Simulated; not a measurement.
# Vibrational spectrum of crystalline LuBi

LuBi, cubic, space group Fm3̄m (No. 225), with a = 6.061 Å. The plot shows phonons computed with LDA by density-functional perturbation theory on 4 × 4 × 4 wavevectors (a plane-wave cutoff of 420 eV and 16 × 16 × 16 k-points), at the computed lattice constants. The density of states is smoothed a little.

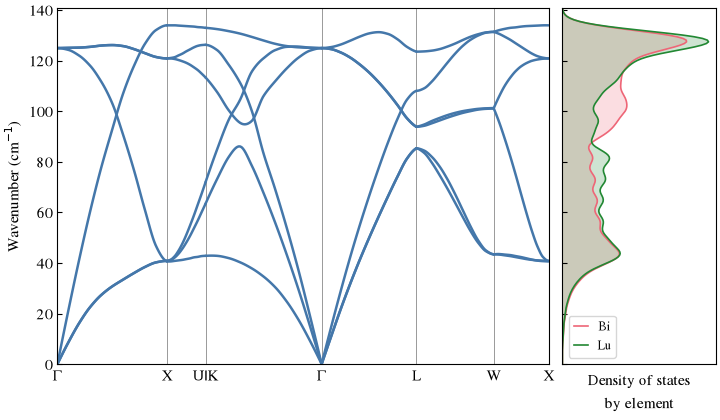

**What is the highest frequency on the path, in cm⁻¹ and in meV?** 134 cm⁻¹, which is 16.6 meV.

**Which of the acoustic branches coincide along a line from Γ?** Along Γ–L, for example, the two lowest branches coincide: they are the transverse acoustic pair, which reaches 85.3 cm⁻¹ at L.

**What do the slopes of the acoustic branches at Γ tell?** The slopes of the acoustic branches next to Γ give speeds of sound towards X of 1.6 km/s for the two transverse waves and 3.9 km/s for the longitudinal one.

**How many atoms does the primitive cell hold, judging by the number of branches?** Two: there are 6 branches, three for each atom.

Whether LuBi takes this structure at room conditions isn't tested here.

Run time: 79 min on 4 threads of AMD EPYC (Zen 3), shared host (DFPT phonons, LDA, LuBi, 2 atoms, k-mesh 16×16×16, cutoff 420 eV, q-mesh 4×4×4).
